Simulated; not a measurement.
## ZnF₂: field-gradient calculation

ZnF₂ (P4₂/mnm, 6 atoms in the cell), computed with DFT, r2SCAN, plane-wave PAW, default files, scalar-relativistic, no spin polarisation.

It belongs to a series of runs on one base structure; here: functional r2SCAN at the relaxed positions. Figures and captions count atoms from 1; the log counts them from 0 in places.

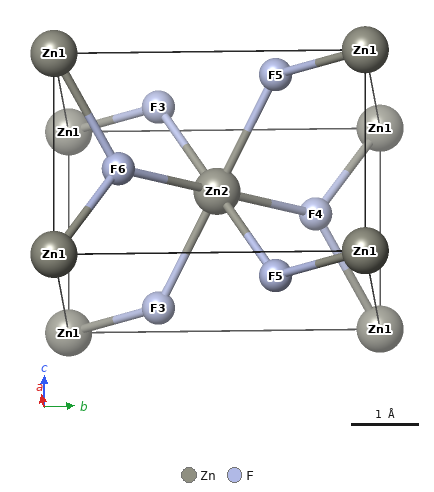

*The input geometry (ball-and-stick view of the cell of the calculation, seen at an oblique angle; atoms are numbered from 1 in the order of the input).*

### Input file
```yaml
crystal:
  lattice:
    - [4.7048, 0.0, 0.0]
    - [0.0, 4.7048, 0.0]
    - [0.0, 0.0, 3.1338]
  atoms:
    - { symbol: Zn, position: [0.0, 0.0, 0.0] }
    - { symbol: Zn, position: [0.5, 0.5, 0.5] }
    - { symbol: F, position: [0.3024, 0.3024, 0.0] }
    - { symbol: F, position: [0.1976, 0.8024, 0.5] }
    - { symbol: F, position: [0.6976, 0.6976, 0.0] }
    - { symbol: F, position: [0.8024, 0.1976, 0.5] }
kpoints:
  mp_grid: { grid: [7, 7, 11] }
scf:
  occupations: { method: fermi_dirac, width: 0.01 }
hamiltonian:
  xc: r2scan
  pseudopotentials: { kind: paw }
output:
  forces: true
  stress: true
  populations: true
  efg: { quadrupole_moments_barn: { Zn: 0.122 }, contact_densities: true }
```

Launched with:
```bash
dft run input.yaml --threads 1 --pin off --max-ram 3072MiB --backend cpu --events-out ev --progress --plain --runs-dir out
```

### Log
```
Engine: dft, aarch64-unknown-linux-gnu
Pseudopotentials: kind: paw
Pseudopotential: Zn, paw, valence charge 12, recommended cutoff 500 eV (meta_gga), Zn.paw
Pseudopotential: F, paw, valence charge 7, recommended cutoff 500 eV (meta_gga), F.paw
Functional definition: r2SCAN
  parameter k0 = 0.174
  parameter k1 = 0.065
  parameter a1 = 4.9479
  exchange = r2scan_x(k0 = k0, k1 = k1, a1 = a1)
  correlation = r2scan_c
Crystal: 6 atoms, lattice volume = 69.367 Å³
Basis set: ecut = 500 eV, 1779 PW (Γ), exchange–correlation on 144×144×96 points (64 copies of the dense FFT grid, shifted against one another)
Bands: 32, of which v1, the nominal top of the filled ones, is band 26 counted from 1 (25 counted from 0)
Symmetry: 16 space group operations
Space group: P42/mnm (ITA 136), of the structure as read, at distance tolerance 4.1e-5 Å
k-points: 60 of 539
Non-local potential: Zn, projectors of the file, l = 0: 2, l = 1: 2, l = 2: 3, l = 3: 1
Non-local potential: F, projectors of the file, l = 0: 2, l = 1: 2, l = 2: 1
PAW form: soft (Blöchl's): semilocal exchange-correlation on the pseudo side does not see the compensation charge
PAW frozen core: Zn, regenerated for the run's functional (the file was generated under x = pbe(κ = 0.804, μ = 0.2195149727645171), c = pbe(β = 0.06672455060314922))
PAW frozen core: F, regenerated for the run's functional (the file was generated under x = pbe(κ = 0.804, μ = 0.2195149727645171), c = pbe(β = 0.06672455060314922))
PAW one-centre angular grid: Zn, 590 points (default); XC on 261 of its mesh's 2673 points in the sphere
PAW one-centre angular grid: F, 302 points (default); XC on 160 Gauss nodes
Initial density: superposition of atomic densities (neutral atoms: chi_scale 0, normalization atom), corrected by the library's trained network
Initial wavefunctions: pseudopotential atomic-orbital guess
Functional: x = r2scan, c = r2scan; τ floored in thin density (d = 2e-4 eV/Å³)
SCF iter   1: F=—  HF=-9894.278676 eV  |F-HF|=—  |Δ(HF+E_count)|=         —  Δρ=1.65e-2  dr2=9.62e-2  dr2_τ=1.12e-1  ethr=1.77e-3  ⟨swp⟩=6.4  Hψ=8613  notcnv=0
preconditioner: auto → Resta (q_TF=auto, 2.600 Å⁻¹)  ε∞=4.4  [insulator: Δε(μ)=4.456 eV  Ē_g=17.450 eV  σ=0.010 eV  W_gap=1.00  n_scr=18 (ndim 8)  ℏωp=32.2 eV  f_vac=0.121  D(μ)=0.00/eV (n_scr^D=0)  ε∞_Penn≈4.4]
SCF iter   2: F=—  HF=-9894.310959 eV  |F-HF|=—  |Δ(HF+E_count)|=   3.23e-2  Δρ=4.78e-3  dr2=8.56e-3  dr2_τ=1.32e-3  ethr=1.85e-4  ⟨swp⟩=2.5  Hψ=3995  notcnv=0  defer=109
SCF iter   3: F=—  HF=-9894.309928 eV  |F-HF|=—  |Δ(HF+E_count)|=   1.03e-3  Δρ=3.67e-3  dr2=3.88e-3  dr2_τ=2.62e-4  ethr=1.65e-5  ⟨swp⟩=2.0  Hψ=3233  notcnv=0  defer=109
SCF iter   4: F=—  HF=-9894.309237 eV  |F-HF|=—  |Δ(HF+E_count)|=   6.91e-4  Δρ=5.06e-4  dr2=1.66e-4  dr2_τ=3.00e-5  ethr=7.46e-6  ⟨swp⟩=2.0  Hψ=2820  notcnv=0  defer=109
SCF iter   5: F=—  HF=-9894.309219 eV  |F-HF|=—  |Δ(HF+E_count)|=   1.71e-5  Δρ=1.84e-4  dr2=8.79e-6  dr2_τ=2.11e-6  ethr=3.20e-7  ⟨swp⟩=2.0  Hψ=3275  notcnv=0  defer=109
SCF iter   6: F=—  HF=-9894.309235 eV  |F-HF|=—  |Δ(HF+E_count)|=   1.56e-5  Δρ=3.61e-5  dr2=1.09e-6  dr2_τ=3.97e-8  ethr=1.69e-8  ⟨swp⟩=2.0  Hψ=3131  notcnv=0  defer=109
SCF iter   7: F=-9894.309235 eV  HF=-9894.309235 eV  |F-HF|=1.26e-8  |Δ(HF+E_count)|=   1.82e-7  Δρ=1.08e-5  dr2=4.62e-8  dr2_τ=5.09e-9  ethr=1.92e-10  ⟨swp⟩=7.7  Hψ=9795  notcnv=0
SCF 1 converged in 7 iterations: F = -9894.309235 eV  dr2 = 4.62e-8
  greatest PAW one-centre occupation: 0.994 electrons in one spin orbital (limit 2), on the Zn atom at site 0 (counted from 0), in its partial waves of l = 2
SCF converged after 7 iterations
Free energy (F): -9894.309235 eV
Harris-Foulkes:  -9894.309235 eV  (|F-HF|=1.26e-8)
Internal energy: -9894.309235 eV  (E = F + TS)
E sigma→0 (E₀):  -9894.309235 eV
Fermi energy:    5.360646 eV
--- Per-component energies (eV) ---
  E_band       = -141.019565
  E_kinetic    = 1092.526648
  E_local      = -5782.055019  (includes V_loc(G=0)·N_el)
  E_nonlocal   = 1549.776317
  E_hartree    = 2328.481863
  E_xc         = -560.105209
  E_vxc        = -564.655992  (∫ρ·V_xc dr)
  E_paw        = -4532.488925  (= ΣΔE_a)
  E_vpaw       = -1132.501107  (= ΣTr[D̂ρ^β])
  E_aug_tail   = 0.003765  (compensation charges beyond the density's cutoff)
  E_vtau       = 38.913698  (kinetic-family band-sum trace: ∫τ·v_τ [+ j·A + Jᵃ·Aᵃ] dr)
  E_ewald      = -3989.957871
  E_core_change = -0.490804  (= ΣΔE_core)
  E_smearing   = -0.000000  (= −TS)
  E_closure    = -0.000000  (closes the sum)
  Σ components = -9894.309235   (vs F -9894.309235, Δ=0.00e0)
--- Forces (eV/Å), atoms counted from 1 ---
  atom   1  Zn     0.00000000    -0.00000000    -0.00000000
  atom   2  Zn    -0.00000000    -0.00000000    -0.00000000
  atom   3  F      0.03450171     0.03450171    -0.00000000
  atom   4  F     -0.03450171     0.03450171    -0.00000000
  atom   5  F     -0.03450171    -0.03450171     0.00000000
  atom   6  F      0.03450171    -0.03450171     0.00000000
  max |Σ_I F_I| component: 2.08e-17 eV/Å
--- Stress (GPa, compression-positive) ---
       -0.344928       0.000000       0.000000
        0.000000      -0.344928       0.000000
        0.000000       0.000000      -0.640413
  P = ⅓ Tr σ = -0.4434 GPa (-4.434 kbar)
--- PAW observables at the nuclei: V_zz in 10²¹ V/m², potentials from the cell's mean, atoms counted from 1 ---
  atom   1  Zn V_zz =    +2.185398   η = 0.1845   by run symmetry: allowed   C_q = +6.4468 MHz
            electrostatic potential = -3942.975435 V   contact ρ = 166418.178463 e/Å³
  atom   2  Zn V_zz =    +2.185398   η = 0.1845   by run symmetry: allowed   C_q = +6.4468 MHz
            electrostatic potential = -3942.975435 V   contact ρ = 166418.178463 e/Å³
  atom   3  F  V_zz =    -8.423546   η = 0.4222   by run symmetry: allowed
            electrostatic potential = -737.729991 V   contact ρ = 3120.243718 e/Å³
  atom   4  F  V_zz =    -8.423546   η = 0.4222   by run symmetry: allowed
            electrostatic potential = -737.729991 V   contact ρ = 3120.243718 e/Å³
  atom   5  F  V_zz =    -8.423546   η = 0.4222   by run symmetry: allowed
            electrostatic potential = -737.729991 V   contact ρ = 3120.243718 e/Å³
  atom   6  F  V_zz =    -8.423546   η = 0.4222   by run symmetry: allowed
            electrostatic potential = -737.729991 V   contact ρ = 3120.243718 e/Å³
--- Band table (eV; the first three rows and the last of 60) ---
  k-point 0: bands = ["-19.8421", "-19.1141", "-19.1141", "-19.0625", "-3.0056", "-2.1919", "-1.3987", "-1.3987", "-1.3675", "-0.2435", "-0.2435", "-0.0950", "0.1593", "0.2356", "0.2777", "0.2777", "0.3223", "0.7389", "1.0999", "1.5398", "1.5725", "1.5725", "1.9211", "2.8354", "2.8354", "3.2369", "7.4839", "13.5261", "13.6973", "13.6973", "17.4261", "17.5000"]
  k-point 1: bands = ["-19.8161", "-19.1103", "-19.1103", "-19.0664", "-2.9398", "-2.1651", "-1.4207", "-1.4207", "-1.3175", "-0.3376", "-0.1687", "-0.1687", "0.0994", "0.2231", "0.2231", "0.2364", "0.3201", "0.9174", "0.9615", "1.5305", "1.5907", "1.5907", "1.8821", "2.7329", "2.7329", "3.1770", "7.7718", "13.5779", "13.9315", "13.9315", "17.4586", "17.4771"]
  k-point 2: bands = ["-19.7422", "-19.1002", "-19.1002", "-19.0807", "-2.7523", "-2.0931", "-1.4489", "-1.4489", "-1.1721", "-0.7770", "-0.1419", "0.0034", "0.0034", "0.0716", "0.0716", "0.2313", "0.3111", "0.7210", "1.1985", "1.5038", "1.6264", "1.6264", "1.7746", "2.4902", "2.4902", "2.9949", "8.5296", "13.6808", "14.5685", "14.5685", "17.3028", "17.5618"]
  k-point 59: bands = ["-19.2773", "-19.2689", "-19.1054", "-19.1003", "-2.2787", "-2.2392", "-1.6097", "-1.5342", "-1.3031", "-1.1672", "-0.8871", "-0.8482", "-0.0176", "-0.0002", "0.3777", "0.3790", "0.6029", "0.6507", "1.4894", "1.5182", "1.6132", "1.6965", "1.7486", "2.0070", "2.4223", "2.6976", "12.2542", "12.3522", "15.1500", "15.5121", "16.2832", "16.7632"]
--- Löwdin populations: 6 sites ---
  site symbol       q [e]
     0     Zn     10.4160
     1     Zn     10.4160
     2      F      7.7351
     3      F      7.7351
     4      F      7.7351
     5      F      7.7351
  spilling = 0.004378 (of n_electrons = 52.000000)
```

### File populations.tsv
```
# site	symbol	l	j	q
# orbitals = lowdin
# n_electrons = 52.000000
# spilling = 0.004378
0	Zn	0_4S	-	0.426192
0	Zn	2_3D	-	9.989846
1	Zn	0_4S	-	0.426192
1	Zn	2_3D	-	9.989846
2	F	0_2S	-	1.944646
2	F	1_2P	-	5.790426
3	F	0_2S	-	1.944646
3	F	1_2P	-	5.790426
4	F	0_2S	-	1.944646
4	F	1_2P	-	5.790426
5	F	0_2S	-	1.944646
5	F	1_2P	-	5.790426
```

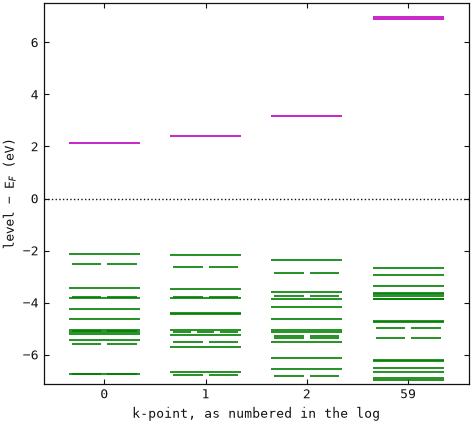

*Kohn–Sham levels near the Fermi level (dotted) at the few k-points that the log prints; levels within 0.02 eV of each other stand side by side.*

Among these points the highest filled and lowest empty levels are 4.25 eV apart, which is the gap on the mesh.

### Key numbers

```csv
quantity,value
outcome,converged
space group (tolerance 0.01 Å),P4₂/mnm (136)
electrons treated,52
free energy,−9894.3092 eV
Fermi energy,5.361 eV
gap on the k-point mesh,4.25 eV
pressure,−0.44 GPa
field gradient V_zz (10²¹ V/m²),"Zn 2.19, Zn 2.19, F −8.42, F −8.42, F −8.42, F −8.42"
largest force (length of the vector),0.049 eV/Å
hardware,"1 thread of Arm Neoverse V2, 128 GiB of memory available, shared host"
wall time,23 s
peak memory,0.55 GiB
```
